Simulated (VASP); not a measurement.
# K: the K edge with and without a core hole

K (space group Im3̄m, No. 229), a = 5.225 Å. VASP computed the K edge with LDA in a repeated cell of 4 atoms, once without a core hole and once with a core hole whose electron stays in the empty bands. Lines are broadened by 1 eV, and all curves have the same mean over the range drawn.

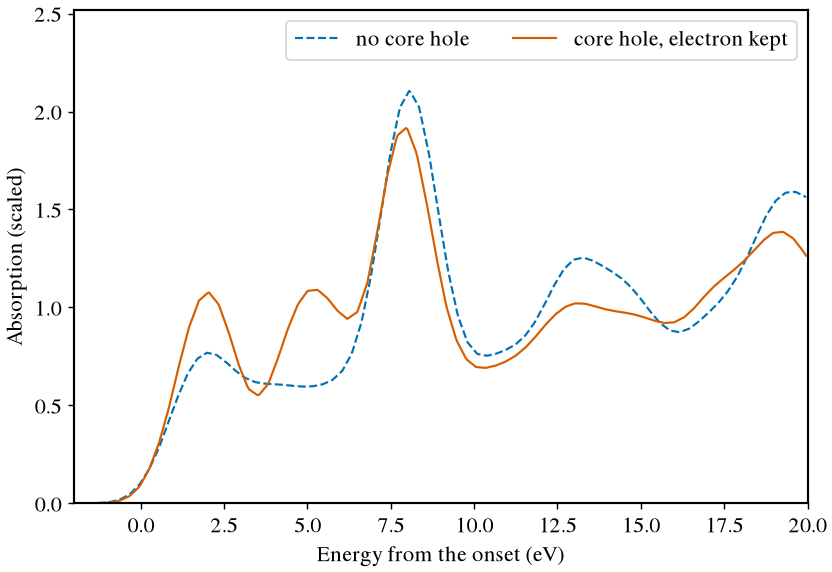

With the hole the first 5 eV of the scaled curve hold 25 % more weight than without it. A strong maximum stays about 8.0 eV after the onset. The absolute energies of the program's axis mean little, so each curve starts at its own onset, where it first reaches 5 % of its greatest height. The holes repeat every 7.4 Å, close enough that they may act on each other.

What the underlying runs cost (VASP, LDA, K, 4 atoms, k-mesh 5×4×4, cutoff 400 eV), all on 8 MPI ranks of Intel Xeon Platinum 8259CL at 2.50GHz (Skylake/Cascade Lake), shared host:

| run | wall time |
| --- | --- |
| SCF and core-level spectrum, with a core hole | 1.9 min |
| SCF and core-level spectrum | 1.7 min |
